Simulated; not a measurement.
Run report: SiO₂, geometry relaxation (part 1 of 2)

The run: geometry relaxation of SiO₂ (P6₄22, 9 atoms in the cell). Method and program: DFT, PBE, plane-wave PAW, default files, scalar-relativistic, no spin polarisation.

The structure derives from a Materials Project entry. It belongs to a series of runs on one base structure; here: ions relaxed at fixed cell.

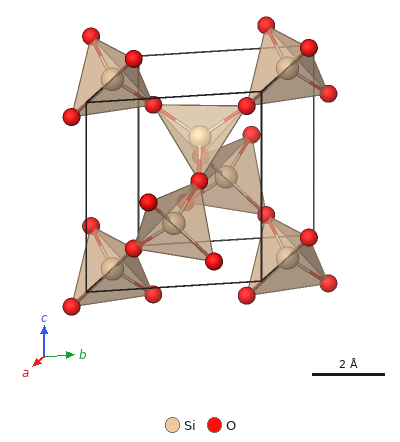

Fig. 1: The structure as given in the input (polyhedral view of the cell of the calculation, seen slightly off an axis; polyhedra are completed across the faces of the cell).

Input file:
```yaml
crystal:
  lattice:
    - [5.0605222284, 0.0, 0.0]
    - [-2.5302611142, 4.3825408062, 0.0]
    - [0.0, 0.0, 5.54135331]
  atoms:
    - { symbol: Si, position: [0.0, 0.5, 0.3333333333] }
    - { symbol: Si, position: [0.5, 0.5, 0.6666666667] }
    - { symbol: Si, position: [0.5, 0.0, 0.0] }
    - { symbol: O, position: [0.58278926, 0.79139463, 0.8333333333] }
    - { symbol: O, position: [0.79139463, 0.58278926, 0.5] }
    - { symbol: O, position: [0.79139463, 0.20860537, 0.1666666667] }
    - { symbol: O, position: [0.41721074, 0.20860537, 0.8333333333] }
    - { symbol: O, position: [0.20860537, 0.41721074, 0.5] }
    - { symbol: O, position: [0.20860537, 0.79139463, 0.1666666667] }
kpoints:
  mp_grid: { grid: [6, 6, 5] }
scf:
  occupations: { method: fermi_dirac, width: 0.01 }
hamiltonian:
  xc: pbe
  pseudopotentials: { kind: paw }
output:
  forces: true
  stress: true
  populations: true
  efg: { quadrupole_moments_barn: { O: -0.02558 }, contact_densities: true }
relax:
  f_tol: 0.02
  max_steps: 60
```

Machine: 1 thread of Arm Neoverse N1, 54 GiB of memory available, shared host.

Launch command:
```bash
dft run input.yaml --threads 1 --pin off --max-ram 3072MiB --backend cpu --events-out ev --progress --plain --runs-dir out
```

Log:
```
Warning: output.stress: scf.convergence.dr2_threshold = 1e-7 eV (the SCF's general default) is looser than the 9e-10 eV advised for a printed stress (1e-10 eV for each atom of the cell: 9). What an SCF threshold leaves in a stress goes as its square root, and in the free energy as the threshold itself, and one threshold admits the most on a small cell: of the crystals measured, under no hybrid functional and no lock of the moments, on runs that ended without the residual-converged pass, on stresses that held no estimate of that error, the worst erred by over 100 MPa in a component at 1e-7 eV an atom and by under 5 at 1e-10. Every solve of this run answers to scf.convergence.dr2_threshold, and the tensor of one is reported: a single SCF on the reported geometry and on this run's grids (its basis.xc_grid and basis.ecutrho_ratio typed), with scf.convergence.dr2_threshold at 9e-10 eV or tighter, prints it and tightens no other solve. Else set scf.convergence.dr2_threshold to 9e-10 eV or tighter. The threshold is an SCF's pass mark: one that does not reach it within its budget of iterations ends unconverged, or closes short of it on a stop that the run arms, and scf.convergence.dr2_threshold's page says what that costs each kind of run
Engine: dft, aarch64-unknown-linux-gnu
Pseudopotentials: kind: paw
Pseudopotential: Si, paw, valence charge 4, recommended cutoff 420 eV (normal), Si.paw
Pseudopotential: O, paw, valence charge 6, recommended cutoff 420 eV (normal), O.paw
Functional definition: PBE
  parameter kappa = 0.804
  parameter beta = 0.06672455060314922
  exchange = pbe_x(kappa = kappa, mu = beta*pi^2/3)
  correlation = pbe_c(beta = beta)
Crystal: 9 atoms, lattice volume = 122.896 Å³
Basis set: ecut = 420 eV, 2449 PW (Γ), exchange–correlation on 72×72×80 points (8 copies of the dense FFT grid, shifted against one another)
Bands: 33, of which v1, the nominal top of the filled ones, is band 24 counted from 1 (23 counted from 0)
Symmetry: 12 space group operations
Space group: P6422 (ITA 181), of the structure as read, at distance tolerance 5.0e-5 Å
k-points: 21 of 180 (time reversal used)
Non-local potential: Si, projectors of the file, l = 0: 2, l = 1: 2, l = 2: 2
Non-local potential: O, projectors of the file, l = 0: 2, l = 1: 2, l = 2: 1
PAW form: soft (Blöchl's): semilocal exchange-correlation on the pseudo side does not see the compensation charge
PAW one-centre angular grid: Si, 110 points (default); XC on 64 Gauss nodes
PAW one-centre angular grid: O, 110 points (default); XC on 64 Gauss nodes
Initial density: superposition of atomic densities (neutral atoms: chi_scale 0, normalization atom), corrected by the library's trained network
Initial wavefunctions: pseudopotential atomic-orbital guess
Functional: x = pbe(κ = 0.804, μ = 0.2195149727645171), c = pbe(β = 0.06672455060314922)
SCF iter   1: F=—  HF=-5322.136610 eV  |F-HF|=—  |Δ(HF+E_count)|=         —  Δρ=1.55e-3  dr2=1.79e-3  ethr=1.77e-3  ⟨swp⟩=7.1  Hψ=3688  notcnv=0
preconditioner: auto → Resta (q_TF=auto, 2.333 Å⁻¹)  ε∞=2.9  [insulator: Δε(μ)=5.700 eV  Ē_g=16.848 eV  σ=0.010 eV  W_gap=1.00  n_scr=22 (ndim 8)  ℏωp=23.2 eV  f_vac=0.192  D(μ)=0.00/eV (n_scr^D=0)  ε∞_Penn≈2.9]
SCF iter   2: F=—  HF=-5322.139600 eV  |F-HF|=—  |Δ(HF+E_count)|=   2.99e-3  Δρ=5.84e-4  dr2=1.93e-4  ethr=3.72e-6  ⟨swp⟩=3.9  Hψ=1937  notcnv=0  defer=44
SCF iter   3: F=—  HF=-5322.140019 eV  |F-HF|=—  |Δ(HF+E_count)|=   4.19e-4  Δρ=1.97e-4  dr2=2.83e-5  ethr=4.02e-7  ⟨swp⟩=2.0  Hψ=1058  notcnv=0  defer=44
iter 4 did not close the SCF: its close was put off for the readings that it lacked (scf_convergence_deferred on its scf_iter line)
SCF iter   4: F=-5322.140086 eV  HF=-5322.140085 eV  |F-HF|=1.20e-6  |Δ(HF+E_count)|=   6.53e-5  Δρ=3.15e-5  dr2=1.15e-6  ethr=5.90e-8  ⟨swp⟩=2.0  Hψ=1119  notcnv=0  defer=44
iter 5 did not close the SCF: its close was put off for the readings that it lacked (scf_convergence_deferred on its scf_iter line)
SCF iter   5: F=-5322.140086 eV  HF=-5322.140086 eV  |F-HF|=3.84e-8  |Δ(HF+E_count)|=   1.34e-6  Δρ=4.60e-6  dr2=4.31e-8  ethr=2.40e-9  ⟨swp⟩=3.0  Hψ=1354  notcnv=0  defer=44
SCF iter   6: F=-5322.140086 eV  HF=-5322.140086 eV  |F-HF|=1.39e-9  |Δ(HF+E_count)|=   4.53e-8  Δρ=1.18e-6  dr2=1.61e-9  ethr=8.98e-11  ⟨swp⟩=1.0  Hψ=1733  notcnv=0
SCF 1 converged in 6 iterations: F = -5322.140086 eV  dr2 = 1.61e-9
  greatest PAW one-centre occupation: 0.862 electrons in one spin orbital (limit 2), on the O atom at site 7 (counted from 0), in its partial waves of l = 0
relax step   1: F+E_penalty+E_count = -5322.14008608 eV  Δ(F+E_penalty+E_count) = +0.000e0 eV  max|allowed force component| = 2.477e-1 eV/Å  Δτ_max = 0.0000 Å  (6 SCF iters, dr2 threshold 1.00e-5 eV, accepted)
Initial density: handed on by an earlier stage of this run
Initial wavefunctions: those handed on with the density
iter 1 solved again at ethr=7.16e-7 eV; its pass at ethr=3.10e-3 eV (dr2=3.44e-4 eV) is discarded
SCF iter   1: F=—  HF=-5322.145433 eV  |F-HF|=—  |Δ(HF+E_count)|=         —  Δρ=5.98e-4  dr2=3.82e-4  ethr=7.16e-7  ⟨swp⟩=2.9  Hψ=2337  notcnv=0  defer=46
preconditioner: auto → Resta (q_TF=auto, 2.333 Å⁻¹)  ε∞=2.9  [insulator: Δε(μ)=5.705 eV  Ē_g=16.844 eV  σ=0.010 eV  W_gap=1.00  n_scr=22 (ndim 8)  ℏωp=23.2 eV  f_vac=0.190  D(μ)=0.00/eV (n_scr^D=0)  ε∞_Penn≈2.9]
SCF iter   2: F=—  HF=-5322.145241 eV  |F-HF|=—  |Δ(HF+E_count)|=   1.92e-4  Δρ=2.48e-4  dr2=7.88e-5  ethr=7.16e-7  ⟨swp⟩=2.7  Hψ=1081  notcnv=0  defer=46
SCF iter   3: F=—  HF=-5322.145210 eV  |F-HF|=—  |Δ(HF+E_count)|=   3.04e-5  Δρ=7.33e-5  dr2=4.79e-6  ethr=1.64e-7  ⟨swp⟩=2.0  Hψ=1025  notcnv=0  defer=46
SCF iter   4: F=-5322.145209 eV  HF=-5322.145209 eV  |F-HF|=7.93e-9  |Δ(HF+E_count)|=   1.34e-6  Δρ=1.86e-5  dr2=3.32e-7  ethr=7.99e-9  ⟨swp⟩=4.0  Hψ=2251  notcnv=0
SCF 2 converged in 4 iterations: F = -5322.145209 eV  dr2 = 3.32e-7
  greatest PAW one-centre occupation: 0.861 electrons in one spin orbital (limit 2), on the O atom at site 3 (counted from 0), in its partial waves of l = 0
relax step   2: F+E_penalty+E_count = -5322.14520902 eV  Δ(F+E_penalty+E_count) = -5.123e-3 eV  max|allowed force component| = 2.090e-1 eV/Å  Δτ_max = 0.0037 Å  (4 SCF iters, dr2 threshold 3.83e-6 eV, accepted)
SCF iter   1: F=—  HF=-5322.162565 eV  |F-HF|=—  |Δ(HF+E_count)|=         —  Δρ=3.25e-3  dr2=1.11e-2  ethr=2.38e-4  ⟨swp⟩=3.7  Hψ=1967  notcnv=0  defer=46
preconditioner: auto → Resta (q_TF=auto, 2.333 Å⁻¹)  ε∞=2.9  [insulator: Δε(μ)=5.656 eV  Ē_g=16.763 eV  σ=0.010 eV  W_gap=1.00  n_scr=22 (ndim 8)  ℏωp=23.2 eV  f_vac=0.187  D(μ)=0.00/eV (n_scr^D=0)  ε∞_Penn≈2.9]
SCF iter   2: F=—  HF=-5322.158748 eV  |F-HF|=—  |Δ(HF+E_count)|=   3.82e-3  Δρ=1.37e-3  dr2=2.41e-3  ethr=2.32e-5  ⟨swp⟩=3.5  Hψ=1398  notcnv=0  defer=46
SCF iter   3: F=—  HF=-5322.157754 eV  |F-HF|=—  |Δ(HF+E_count)|=   9.94e-4  Δρ=4.20e-4  dr2=1.51e-4  ethr=5.02e-6  ⟨swp⟩=2.7  Hψ=1203  notcnv=0  defer=46
SCF iter   4: F=—  HF=-5322.157712 eV  |F-HF|=—  |Δ(HF+E_count)|=   4.21e-5  Δρ=1.09e-4  dr2=1.06e-5  ethr=3.15e-7  ⟨swp⟩=2.0  Hψ=1025  notcnv=0  defer=46
SCF iter   5: F=-5322.157713 eV  HF=-5322.157713 eV  |F-HF|=2.00e-7  |Δ(HF+E_count)|=   9.50e-7  Δρ=1.59e-5  dr2=3.80e-7  ethr=5.69e-9  ⟨swp⟩=4.1  Hψ=2284  notcnv=0
SCF 3 converged in 5 iterations: F = -5322.157713 eV  dr2 = 3.80e-7
  greatest PAW one-centre occupation: 0.861 electrons in one spin orbital (limit 2), on the O atom at site 8 (counted from 0), in its partial waves of l = 0
relax step   3: F+E_penalty+E_count = -5322.15771347 eV  Δ(F+E_penalty+E_count) = -1.250e-2 eV  max|allowed force component| = 5.902e-3 eV/Å  Δτ_max = 0.0205 Å  (5 SCF iters, dr2 threshold 2.73e-6 eV, accepted)
iter 1 solved again at ethr=7.51e-10 eV; its pass at ethr=3.10e-3 eV (dr2=3.60e-7 eV) is discarded
SCF iter   1: F=—  HF=-5322.157777 eV  |F-HF|=—  |Δ(HF+E_count)|=         —  Δρ=1.59e-5  dr2=3.64e-7  ethr=7.51e-10  ⟨swp⟩=1.1  Hψ=1903  notcnv=0  defer=42
preconditioner: auto → Resta (q_TF=auto, 2.333 Å⁻¹)  ε∞=2.9  [insulator: Δε(μ)=5.666 eV  Ē_g=16.770 eV  σ=0.010 eV  W_gap=1.00  n_scr=22 (ndim 8)  ℏωp=23.2 eV  f_vac=0.186  D(μ)=0.00/eV (n_scr^D=0)  ε∞_Penn≈2.9]
SCF iter   2: F=—  HF=-5322.157713 eV  |F-HF|=—  |Δ(HF+E_count)|=   6.32e-5  Δρ=9.26e-6  dr2=1.66e-7  ethr=7.51e-10  ⟨swp⟩=2.0  Hψ=1119  notcnv=0  defer=42
SCF iter   3: F=-5322.157714 eV  HF=-5322.157714 eV  |F-HF|=1.57e-8  |Δ(HF+E_count)|=   1.44e-7  Δρ=5.52e-6  dr2=2.68e-8  ethr=2.08e-10  ⟨swp⟩=4.0  Hψ=2163  notcnv=0
SCF 4 converged in 3 iterations: F = -5322.157714 eV  dr2 = 2.68e-8
  greatest PAW one-centre occupation: 0.861 electrons in one spin orbital (limit 2), on the O atom at site 6 (counted from 0), in its partial waves of l = 0
relax step   4: F+E_penalty+E_count = -5322.15771352 eV  Δ(F+E_penalty+E_count) = -4.982e-8 eV  max|allowed force component| = 6.096e-3 eV/Å  Δτ_max = 0.0000 Å  (3 SCF iters, accepted)
```

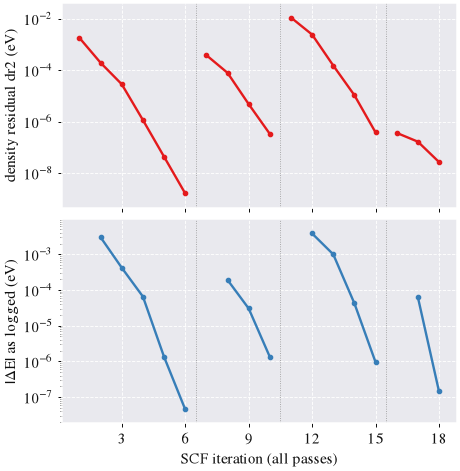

Fig. 2: Convergence of the self-consistent field: density residual dr2 and size of the energy change against the SCF iteration. The dotted lines part the SCF passes of the relaxation: geometry steps, rejected trials and re-solves on a re-selected basis. The passes take 6, 4, 5 and 3 iterations.

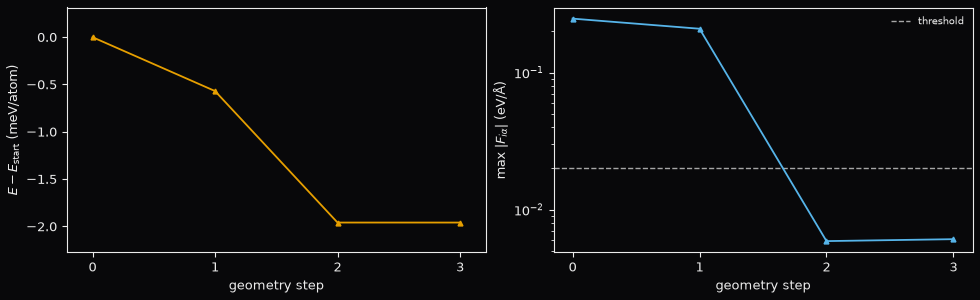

Fig. 3: Progress of the relaxation, step by step (the first geometry is step 0 here and step 1 in the log).

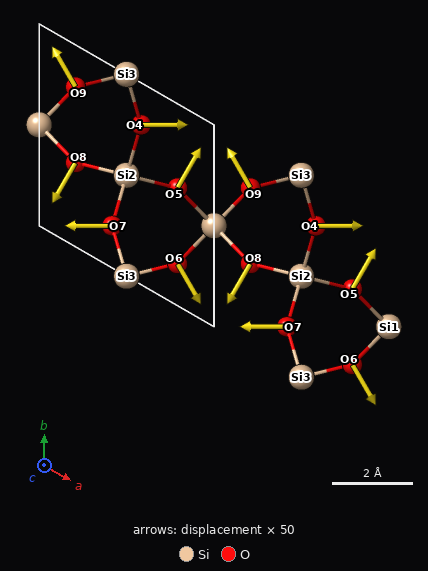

Fig. 4: The starting structure with the displacements as yellow arrows, magnified 50 times (ball-and-stick view of the cell of the calculation, repeated 2 × 1 × 1, along the c axis). The energy falls by 2.0 meV per atom in 3 geometry steps. The largest force component goes from 0.25 to 0.0061 eV/Å. The largest moves, 0.024 Å, are those of O4, O5, O6, O7, O8 and O9. Si stays in place. The cell doesn't change. Among the contacts that change: Si1–O5 1.608 → 1.613 Å. The space group stays P6_422 (No. 181). (Atoms are counted from 1 in the order of the input.)

Run time: the run behind this (9 atoms in its input) took 46 s (wall time) on one thread of Arm Neoverse N1. The machine was shared, and the program was a development build.
